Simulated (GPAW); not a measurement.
# The band structure of BiBrO

BiBrO, tetragonal, space group P4/nmm (No. 129), a = 3.916 Å and c = 8.077 Å. These bands were calculated in GPAW with the LDA functional (a plane-wave cutoff of 600 eV). Dots are the computed points. Zero is the top of the valence band.

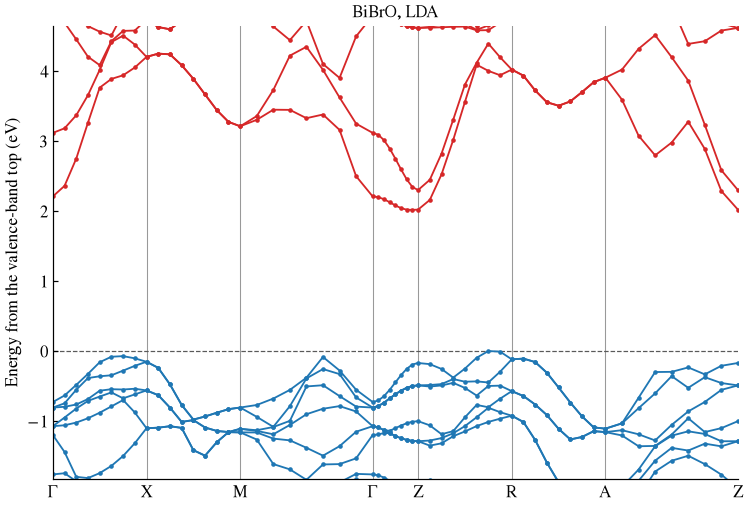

**Where on the path does the valence band peak?** Between R and Z (about 25 % of the way from R).

**Where is the bottom of the conduction band?** Between Z and Γ (about 13 % of the way from Z).

**Is the gap on this path direct, and how large is it?** Indirect, 2.02 eV; the smallest vertical gap is 2.19 eV.

Gaps from LDA tend to fall short of measured ones, often by a third or more. The run leaves out spin–orbit coupling, which for Bi splits and shifts bands noticeably.

Wall times in the study that this comes from, which may hold more runs than are used here (GPAW, LDA, BiBrO, 6 atoms, cutoff 600 eV), all on 4 MPI ranks of Intel Xeon 6975P-C (Granite Rapids), shared host:

| run | k-mesh | wall time |
| --- | --- | --- |
| SCF | 6×6×4 | 16 s |
| bands | – | 22 s |

Each time is that of one step. Some steps read the files of earlier runs, which need not all be listed here.
